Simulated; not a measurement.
# GaBN (doublet): PBE0, B3LYP over a scan of the distance N2–Ga3, cc-pVDZ

Aim: run GaBN (doublet) with these functionals over a scan of the distance N2–Ga3, and hold them against the top wave-function level at the same points.

Computed with an electronic-structure code, Gaussian basis. Level: cc-pVDZ, all electrons in the functionals.

To be run: PBE0, B3LYP, at 1.527 Å; 1.663 Å; 1.878 Å; 2.028 Å; 2.322 Å; 2.650 Å; 2.971 Å; 3.555 Å; 4.116 Å; 5.173 Å; 6.341 Å.

30 further runs of the same task are left out: 1 for a known fault of the program, 1 for a mislabelled method, 25 that didn't finish, 3 set aside as unsound or not needed.

### 1 The geometry

The geometry derives from a PBE0/def2-TZVP stationary point (not a proven minimum). One bond is set to the value named and the two fragments are kept rigid. No spin-orbit coupling is included. The filled d shell of Ga may be among the frozen orbitals whatever the setting's name suggests; the logs give the count.

3 atoms, charge 0, spin multiplicity 2.

Atoms are counted from 1 here; the program's logs count them from 0.

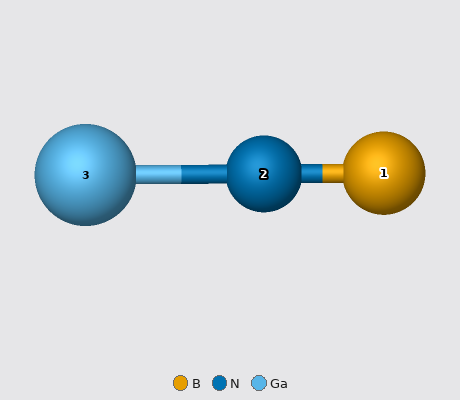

The geometry (colours as in the key); atoms are numbered from 1 in the order of the file.

No dispersion term is added. B3LYP takes the VWN-RPA correlation.

The geometry shown and the zero of energy belong to the point 1.878 Å. The yardstick, UCCSDT(Q), and other wave-function levels (R restricted, U unrestricted, valence and pair active spaces) come from earlier runs.

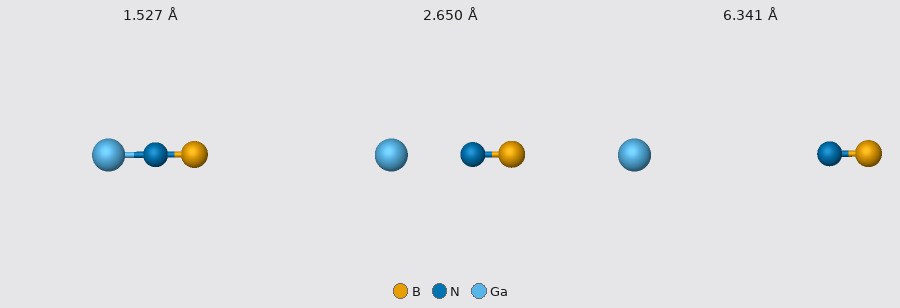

Three points of the scan; sticks are drawn by distance.

### 2 PBE0, 1.527 Å

in.yaml reads:

```yaml
crystal:
  periodic: [false, false, false]
  atoms:
    - {symbol: B, position_ang: [0.000000, 0.000000, -1.350333]}
    - {symbol: N, position_ang: [0.000000, 0.000000, -0.088333]}
    - {symbol: Ga, position_ang: [0.000000, 0.000000, 1.438667]}
basis:
  gaussian: {orbitals: cc-pVDZ}
magnetization: {spin_polarized: true, initial_magnetization: 1}
hamiltonian: {xc: {name: PBE0}}
output: {orbitals: {seedname: orbitals}}
```

Command:

```console
dft run in.yaml --threads 1 --pin off --events-out ev --progress --plain --max-ram 2393MiB
```

What it wrote, cut to the lines that bear on the results:

```text
Functional definition: PBE0
  name "PBE0"
  cite "Adamo & Barone, J. Chem. Phys. 110, 6158 (1999) doi:10.1063/1.478522"
  cite "Perdew, Burke & Ernzerhof, Phys. Rev. Lett. 77, 3865 (1996) doi:10.1103/PhysRevLett.77.3865"
  parent pbe
[...]
598 factors; integrals over basis functions are off by at most 1.2e-3 eV
[...]
mean field -54530.19884375 eV, -2003.9478456115 hartree, gradient 9.3e-6 eV, S^2 0.758689; 0 other end points of the search recorded, 0 dependent functions left out
reference -54530.19886687 eV, -2003.9478464611 hartree; 22, 21 occupied and 33, 34 virtual orbitals, 598 factors
Total energy: -54530.19886687 eV, -2003.9478464611 hartree
```

Run time: 2.4 s. Hardware: 1 thread of Arm Neoverse V1, shared host.

From the report: ⟨S²⟩ of the determinant 0.759 (pure doublet: 0.75).

The fields below are evaluated on a grid from the run's orbitals.

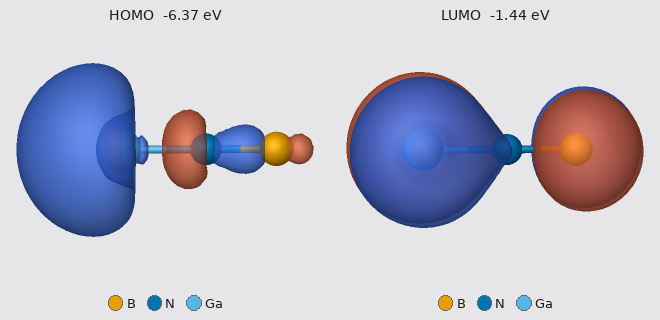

PBE0/cc-pVDZ orbitals (alpha spin) near the gap, drawn at the value that encloses 70 % of each; the two colours are the two signs.

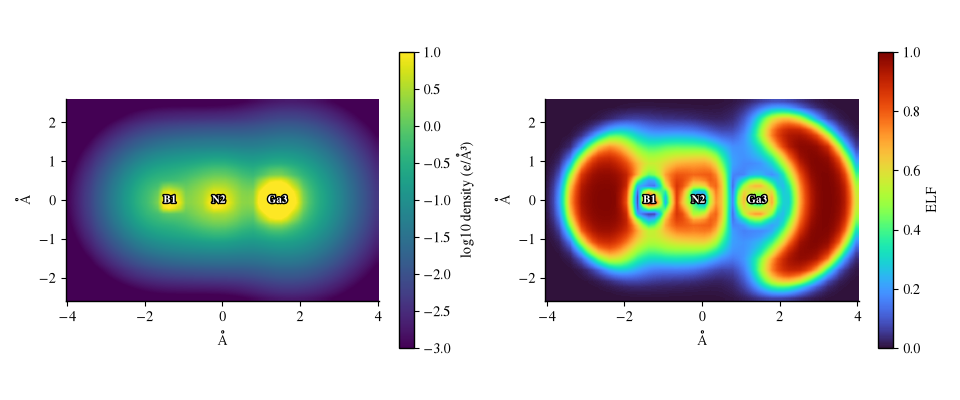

Density (left) and ELF (right) in a plane through or near 3 of the atoms.

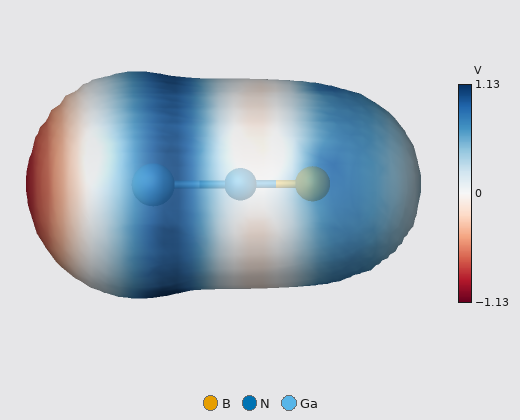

Electrostatic potential on the surface of density 0.002 e/bohr³; red is low, blue high. It runs from -0.83 to 1.13 V.

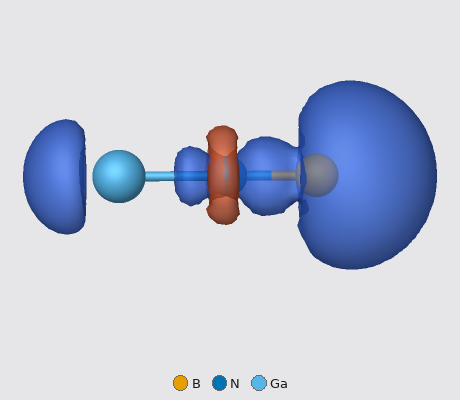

Spin density at ±0.02 e/Å³ (alpha excess blue, beta excess red).

### 3 PBE0, 1.663 Å

in.yaml reads:

```yaml
crystal:
  periodic: [false, false, false]
  atoms:
    - {symbol: B, position_ang: [0.000000, 0.000000, 1.395667]}
    - {symbol: N, position_ang: [0.000000, 0.000000, 0.133667]}
    - {symbol: Ga, position_ang: [0.000000, 0.000000, -1.529333]}
basis:
  gaussian: {orbitals: cc-pVDZ}
magnetization: {spin_polarized: true, initial_magnetization: 1}
hamiltonian: {xc: {name: PBE0}}
output: {forces: true, orbitals: {seedname: orbitals}}
```

The command is unchanged.

What it wrote:

```text
Functional definition: PBE0
  name "PBE0"
  cite "Adamo & Barone, J. Chem. Phys. 110, 6158 (1999) doi:10.1063/1.478522"
  cite "Perdew, Burke & Ernzerhof, Phys. Rev. Lett. 77, 3865 (1996) doi:10.1103/PhysRevLett.77.3865"
  parent pbe
  parameter a = 0.25
  parameter kappa = 0.804
  parameter beta = 0.06672455060314922
  exchange = (1 - a)*pbe_x(kappa = kappa, mu = beta*pi^2/3) + a*exact_x
  correlation = pbe_c(beta = beta)
596 factors; integrals over basis functions are off by at most 1.2e-3 eV
mean field evaluation 1: about -54520.6178 eV, gradient 4.5e1 eV
mean field evaluation 2: about -54430.8410 eV, gradient 1.1e2 eV
mean field evaluation 4: about -54527.8962 eV, gradient 2.1e1 eV
mean field evaluation 8: about -54531.5405 eV, gradient 2.3e-1 eV
mean field evaluation 16: about -54531.5950 eV, gradient 3.1e-4 eV
mean field -54531.59500673 eV, -2003.9991536546 hartree, gradient 7.3e-5 eV, S^2 0.761783; 0 other end points of the search recorded, 0 dependent functions left out
the calculation of the forces begins
reference -54531.59503031 eV, -2003.9991545214 hartree; 22, 21 occupied and 33, 34 virtual orbitals, 596 factors
Total energy: -54531.59503031 eV, -2003.9991545214 hartree
Atom 0 at     0.000000     0.000000     1.395667 Å, force     0.000000    -0.000000     1.191593 eV/Å
Atom 1 at     0.000000     0.000000     0.133667 Å, force    -0.000000    -0.000000     5.330368 eV/Å
Atom 2 at     0.000000     0.000000    -1.529333 Å, force     0.000000    -0.000000    -6.521961 eV/Å
Dipole moment:     0.000000     0.000000     0.255264 e Å
```

Run time: 2.9 s. Hardware: 1 thread of Arm Neoverse V1, shared host.

From the report: ⟨S²⟩ of the determinant 0.762 (pure doublet: 0.75).

### 4 PBE0, 1.878 Å

in.yaml reads:

```yaml
crystal:
  periodic: [false, false, false]
  atoms:
    - {symbol: B, position_ang: [0.000000, 0.000000, -1.467200]}
    - {symbol: N, position_ang: [0.000000, 0.000000, -0.205200]}
    - {symbol: Ga, position_ang: [0.000000, 0.000000, 1.672400]}
basis:
  gaussian: {orbitals: cc-pVDZ}
magnetization: {spin_polarized: true, initial_magnetization: 1}
hamiltonian: {xc: {name: PBE0}}
output: {orbitals: {seedname: orbitals}}
```

Launched as before.

What it wrote, cut to the lines that bear on the results:

```text
Functional definition: PBE0
  name "PBE0"
  cite "Adamo & Barone, J. Chem. Phys. 110, 6158 (1999) doi:10.1063/1.478522"
  cite "Perdew, Burke & Ernzerhof, Phys. Rev. Lett. 77, 3865 (1996) doi:10.1103/PhysRevLett.77.3865"
  parent pbe
[...]
593 factors; integrals over basis functions are off by at most 1.2e-3 eV
[...]
mean field -54532.22075572 eV, -2004.0221495058 hartree, gradient 8.4e-5 eV, S^2 0.765315; 0 other end points of the search recorded, 0 dependent functions left out
reference -54532.22077938 eV, -2004.0221503755 hartree; 22, 21 occupied and 33, 34 virtual orbitals, 593 factors
Total energy: -54532.22077938 eV, -2004.0221503755 hartree
```

It took 2.4 s on 1 thread of Arm Neoverse V1, shared host.

From the report: ⟨S²⟩ of the determinant 0.765 (pure doublet: 0.75).

The fields below are evaluated on a grid from the run's orbitals.

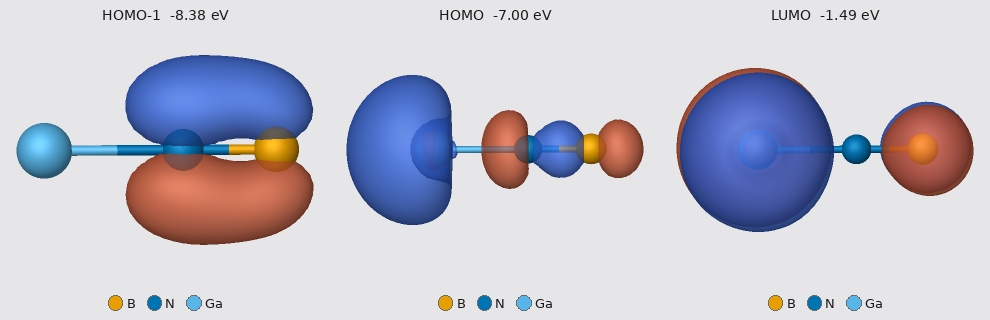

Frontier orbitals at PBE0/cc-pVDZ (alpha spin); each surface holds 70 % of the orbital's density, blue and red mark the sign.

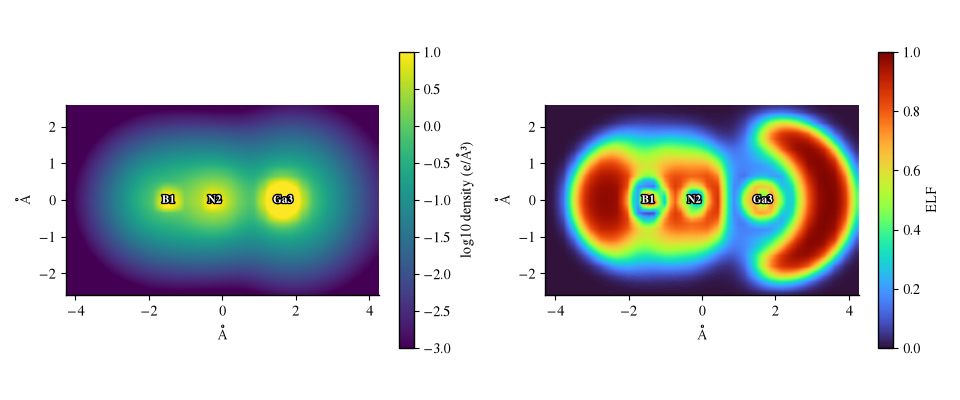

Density (left) and ELF (right) in a plane through or near 3 of the atoms.

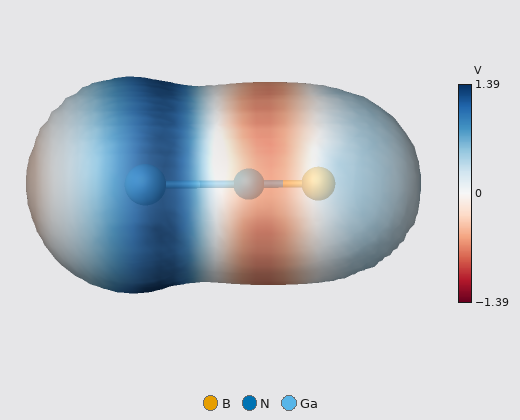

The potential that a unit positive charge feels on the 0.002 e/bohr³ surface, from -0.69 V near N2 to 1.39 V near Ga3.

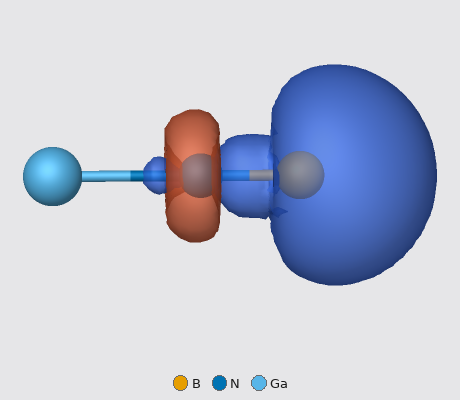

Spin density at ±0.02 e/Å³ (alpha excess blue, beta excess red).

### 5 PBE0, 2.028 Å

in.yaml reads:

```yaml
crystal:
  periodic: [false, false, false]
  atoms:
    - {symbol: B, position_ang: [0.000000, 0.000000, 1.517333]}
    - {symbol: N, position_ang: [0.000000, 0.000000, 0.255333]}
    - {symbol: Ga, position_ang: [0.000000, 0.000000, -1.772667]}
basis:
  gaussian: {orbitals: cc-pVDZ}
magnetization: {spin_polarized: true, initial_magnetization: 1}
hamiltonian: {xc: {name: PBE0}}
output: {orbitals: {seedname: orbitals}}
```

The command is unchanged.

What it wrote, cut to the lines that bear on the results:

```text
Functional definition: PBE0
  name "PBE0"
  cite "Adamo & Barone, J. Chem. Phys. 110, 6158 (1999) doi:10.1063/1.478522"
  cite "Perdew, Burke & Ernzerhof, Phys. Rev. Lett. 77, 3865 (1996) doi:10.1103/PhysRevLett.77.3865"
  parent pbe
[...]
593 factors; integrals over basis functions are off by at most 1.2e-3 eV
[...]
mean field -54532.10734127 eV, -2004.0179816018 hartree, gradient 7.7e-5 eV, S^2 0.767015; 0 other end points of the search recorded, 0 dependent functions left out
reference -54532.10736487 eV, -2004.0179824692 hartree; 22, 21 occupied and 33, 34 virtual orbitals, 593 factors
Total energy: -54532.10736487 eV, -2004.0179824692 hartree
```

It took 2.5 s on 1 thread of Arm Neoverse V1, shared host.

From the report: ⟨S²⟩ of the determinant 0.767 (pure doublet: 0.75).

From 1.878 Å: +10.9 kJ/mol.

### 6 PBE0, 2.322 Å

in.yaml reads:

```yaml
crystal:
  periodic: [false, false, false]
  atoms:
    - {symbol: B, position_ang: [0.000000, 0.000000, -1.615333]}
    - {symbol: N, position_ang: [0.000000, 0.000000, -0.353333]}
    - {symbol: Ga, position_ang: [0.000000, 0.000000, 1.968667]}
basis:
  gaussian: {orbitals: cc-pVDZ}
magnetization: {spin_polarized: true, initial_magnetization: 1}
hamiltonian: {xc: {name: PBE0}}
output: {orbitals: {seedname: orbitals}}
```

The command is unchanged.

What it wrote, cut to the lines that bear on the results:

```text
Functional definition: PBE0
  name "PBE0"
  cite "Adamo & Barone, J. Chem. Phys. 110, 6158 (1999) doi:10.1063/1.478522"
  cite "Perdew, Burke & Ernzerhof, Phys. Rev. Lett. 77, 3865 (1996) doi:10.1103/PhysRevLett.77.3865"
  parent pbe
[...]
593 factors; integrals over basis functions are off by at most 1.2e-3 eV
[...]
mean field -54531.41297164 eV, -2003.9924639884 hartree, gradient 4.3e-5 eV, S^2 0.769353; 0 other end points of the search recorded, 0 dependent functions left out
reference -54531.41299520 eV, -2003.9924648544 hartree; 22, 21 occupied and 33, 34 virtual orbitals, 593 factors
Total energy: -54531.41299520 eV, -2003.9924648544 hartree
```

Wall time 2.4 s (1 thread of Arm Neoverse V1, shared host).

From the report: ⟨S²⟩ of the determinant 0.769 (pure doublet: 0.75).

From 1.878 Å: +77.9 kJ/mol.

The fields below are evaluated on a grid from the run's orbitals.

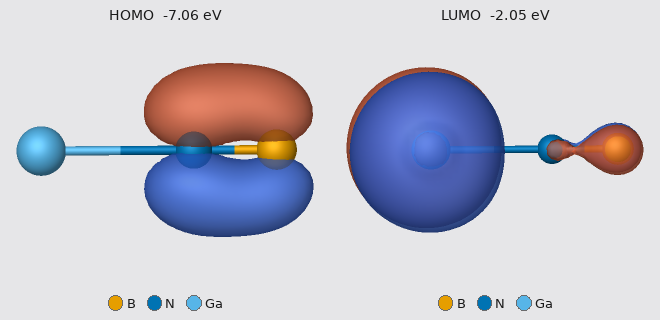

Frontier orbitals at PBE0/cc-pVDZ (alpha spin); each surface holds 70 % of the orbital's density, blue and red mark the sign.

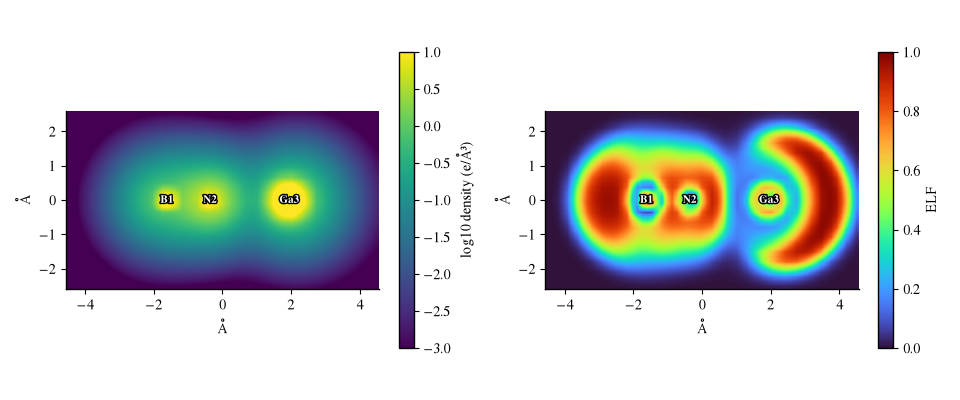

Density (left) and ELF (right) in a plane through or near 3 of the atoms.

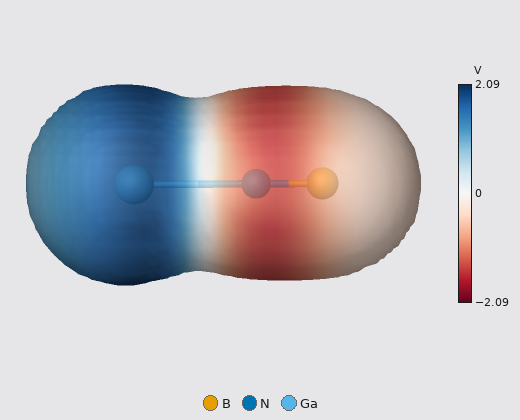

The potential that a unit positive charge feels on the 0.002 e/bohr³ surface, from -1.47 V near N2 to 2.09 V near Ga3.

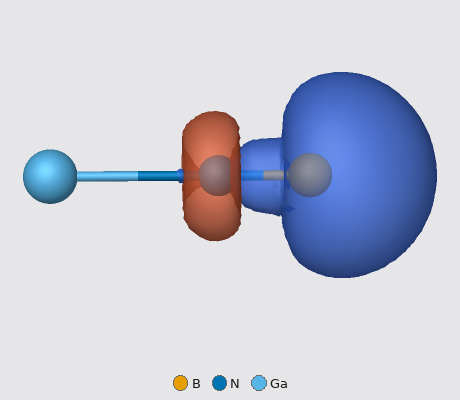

Spin density at ±0.02 e/Å³ (alpha excess blue, beta excess red).

### 7 PBE0, 2.650 Å

in.yaml reads:

```yaml
crystal:
  periodic: [false, false, false]
  atoms:
    - {symbol: B, position_ang: [0.000000, 0.000000, -1.724667]}
    - {symbol: N, position_ang: [0.000000, 0.000000, -0.462667]}
    - {symbol: Ga, position_ang: [0.000000, 0.000000, 2.187333]}
basis:
  gaussian: {orbitals: cc-pVDZ}
magnetization: {spin_polarized: true, initial_magnetization: 1}
hamiltonian: {xc: {name: PBE0}}
output: {forces: true, orbitals: {seedname: orbitals}}
```

The command is unchanged.

What it wrote:

```text
Functional definition: PBE0
  name "PBE0"
  cite "Adamo & Barone, J. Chem. Phys. 110, 6158 (1999) doi:10.1063/1.478522"
  cite "Perdew, Burke & Ernzerhof, Phys. Rev. Lett. 77, 3865 (1996) doi:10.1103/PhysRevLett.77.3865"
  parent pbe
  parameter a = 0.25
  parameter kappa = 0.804
  parameter beta = 0.06672455060314922
  exchange = (1 - a)*pbe_x(kappa = kappa, mu = beta*pi^2/3) + a*exact_x
  correlation = pbe_c(beta = beta)
593 factors; integrals over basis functions are off by at most 1.2e-3 eV
mean field evaluation 1: about -54520.1600 eV, gradient 4.5e1 eV
mean field evaluation 2: about -54347.6125 eV, gradient 1.1e2 eV
mean field evaluation 4: about -54528.5226 eV, gradient 1.8e1 eV
mean field evaluation 8: about -54530.4737 eV, gradient 6.3e-1 eV
mean field evaluation 16: about -54530.4822 eV, gradient 2.0e-3 eV
mean field -54530.48215096 eV, -2003.9582569593 hartree, gradient 3.0e-5 eV, S^2 0.771230; 0 other end points of the search recorded, 0 dependent functions left out
the calculation of the forces begins
reference -54530.48217476 eV, -2003.9582578339 hartree; 22, 21 occupied and 33, 34 virtual orbitals, 593 factors
Total energy: -54530.48217476 eV, -2003.9582578339 hartree
Atom 0 at     0.000000     0.000000    -1.724667 Å, force    -0.000000    -0.000000    -0.444442 eV/Å
Atom 1 at     0.000000     0.000000    -0.462667 Å, force     0.000000    -0.000000     3.195634 eV/Å
Atom 2 at     0.000000     0.000000     2.187333 Å, force    -0.000000     0.000000    -2.751192 eV/Å
Dipole moment:     0.000000    -0.000000     1.288651 e Å
```

It took 2.9 s on 1 thread of Arm Neoverse V1, shared host.

From the report: ⟨S²⟩ of the determinant 0.771 (pure doublet: 0.75).

From 1.878 Å: +167.7 kJ/mol.

Orbitals, density, ELF and potential are computed afterwards from the orbital file.

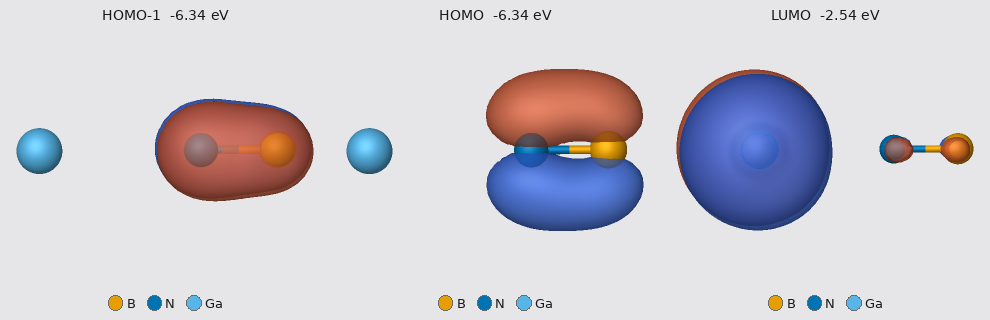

Frontier orbitals at PBE0/cc-pVDZ (alpha spin); each surface holds 70 % of the orbital's density, blue and red mark the sign.

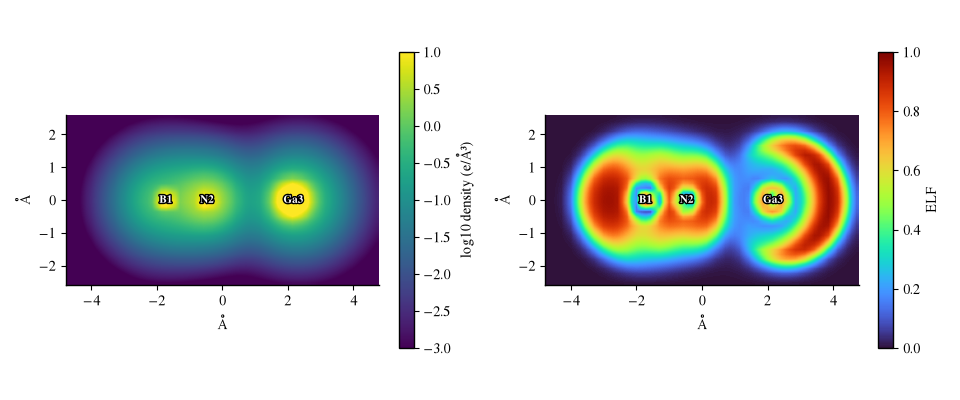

Density (left) and ELF (right) in a plane through or near 3 of the atoms.

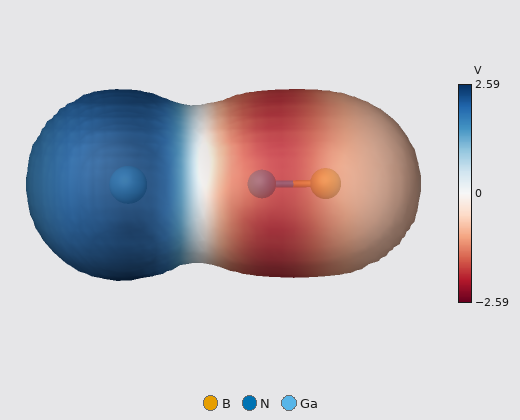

Electrostatic potential on the surface of density 0.002 e/bohr³; red is low, blue high. It runs from -1.94 V near N2 to 2.59 V near Ga3.

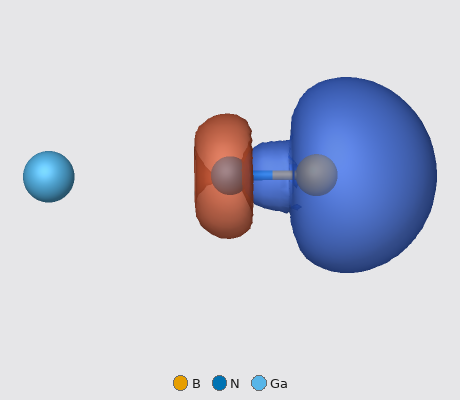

Spin density at ±0.02 e/Å³ (alpha excess blue, beta excess red).

[end of part 1 of 3]
